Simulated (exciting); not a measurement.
**A series of single points on ZnRe**

System: ZnRe (P-6m2, 2 atoms in the cell).
Method: Kohn-Sham DFT of a periodic cell, PBEsol, all-electron LAPW+lo, shipped species files, no spin polarisation (exciting sodium).

The 7 runs differ only in the geometry, by an even scaling of the cell at fixed fractional positions. The structure derives from a Materials Project entry.

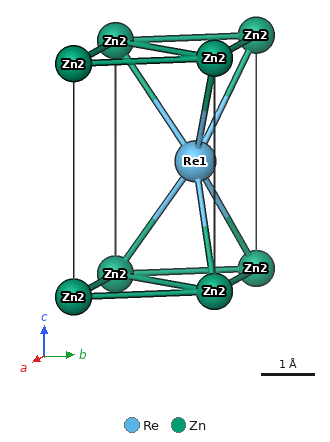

Figure 1. The structure of run 4 (ball-and-stick view of the cell of the calculation, seen slightly off an axis; atoms are numbered from 1 in the order of the input). An atom can appear more than once, as a periodic image.

**Input of run 4**
```
<input>
  <title>ZnRe</title>
  <structure speciespath="./" tshift="false">
    <crystal scale="1">
      <basevect>5.193380000266 0.000000000000 0.000000000000</basevect>
      <basevect>-2.596690000038 4.497599011754 0.000000000000</basevect>
      <basevect>0.000000000000 0.000000000000 8.492553925992</basevect>
    </crystal>
    <species speciesfile="Re.xml" rmt="2.3">
      <atom coord="0.333333333300 0.666666666700 0.500000000000"/>
    </species>
    <species speciesfile="Zn.xml" rmt="2">
      <atom coord="0.000000000000 0.000000000000 0.000000000000"/>
    </species>
  </structure>
  <groundstate do="fromscratch" ngridk="11 11 6" rgkmax="9" gmaxvr="14" lmaxapw="10" lmaxmat="10" lmaxvr="8" xctype="GGA_PBE_SOL" stype="Fermi Dirac" swidth="0.00183747" nempty="14" ValenceRelativity="iora*" epsengy="1e-05" epspot="1e-05" maxscl="60" tforce="true" outputlevel="normal"/>
</input>
```

Command:
```bash
OMP_NUM_THREADS=1 exciting_smp
```

Lattice vectors (Å) and fractional positions of run 4:
```
   2.748218    0.000000    0.000000
  -1.374109    2.380027    0.000000
   0.000000    0.000000    4.494066
Re  0.333333  0.666667  0.500000
Zn  0.000000  0.000000  0.000000
```

Run 2 has the same physical settings and fractional positions; its lattice vectors (Å) are:
```
   2.711076    0.000000    0.000000
  -1.355538    2.347860    0.000000
   0.000000    0.000000    4.433328
```

**Results, with one run withheld**

| run | volume per atom (Å³) | free energy per atom, from the lowest run given (meV) |
| --- | --- | --- |
| 1 | 13.816 | 1.25 |
| 2 | 14.110 | ? |
| 3 | 14.404 | 0.00 |
| 4 | 14.697 | 12.56 |
| 5 | 14.991 | 29.84 |
| 6 | 15.285 | 56.09 |
| 7 | 15.579 | 88.16 |

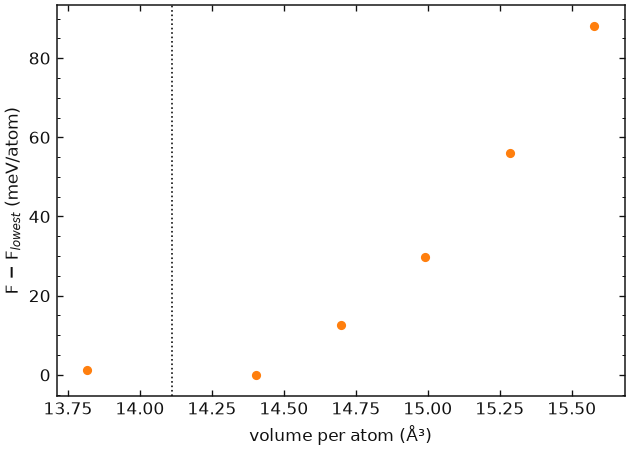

Figure 2. Free energy per atom of the runs given; the dotted line marks run 2.

Estimate the energy of run 2 from the others.

A cubic polynomial in V^(−2/3) (the Birch–Murnaghan form), fitted to the 6 runs given, misses them by at most 0.82 meV per atom. With x = V^(−2/3) − 0.16607 Å⁻², it reads F = 16.066 − 7731.7 x + 8.01e+05 x² − 5.4409e+06 x³ (meV per atom). At run 2 it gives −3.25 meV per atom, and the run itself gives −4.03. The fit has its minimum at 14.122 Å³ per atom, where V d²F/dV² gives 212 GPa. Cell shape and fractional positions are held, so this is the stiffness under even scaling; the relaxed bulk modulus wasn't computed. The fit misses that run by 0.78 meV per atom.

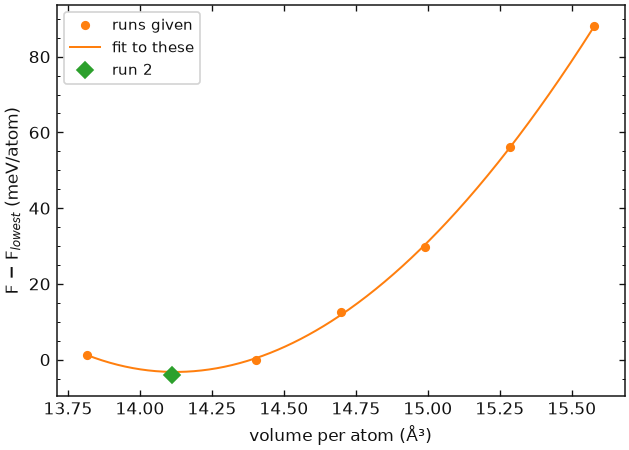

Figure 3. The fit and the withheld run.

**Some lines of the output (run 2)**
```
[...]
 DOS at Fermi energy (states/Ha/cell)       :        50.65047167
 Absolute change in total energy   (target) :  0.101058E-04  ( 0.100000E-04)
 Total energy                               :    -18507.88972897
 Fermi energy                               :         0.46248724
 DOS at Fermi energy (states/Ha/cell)       :        50.65050844
 Absolute change in total energy   (target) :  0.105118E-04  ( 0.100000E-04)
 Total energy                               :    -18507.88972552
 DOS at Fermi energy (states/Ha/cell)       :        50.65050125
 Absolute change in total energy   (target) :  0.345143E-05  ( 0.100000E-04)
 Total energy                               :    -18507.88972666
 DOS at Fermi energy (states/Ha/cell)       :        50.65049905
 Absolute change in total energy   (target) :  0.113689E-05  ( 0.100000E-04)
 Total energy                               :    -18507.88972624
 DOS at Fermi energy (states/Ha/cell)       :        50.65050040
```

Notes: Spin–orbit coupling is left out, which matters for Re.

Wall times with 2 atoms in the input: PBEsol equation of state (6 runs), 4.4 to 5.3 min each; PBEsol single point, 5 min. They ran on one thread of Arm Neoverse V1. The times give a sense of scale, and aren't a controlled comparison. The hosts were shared with other jobs.
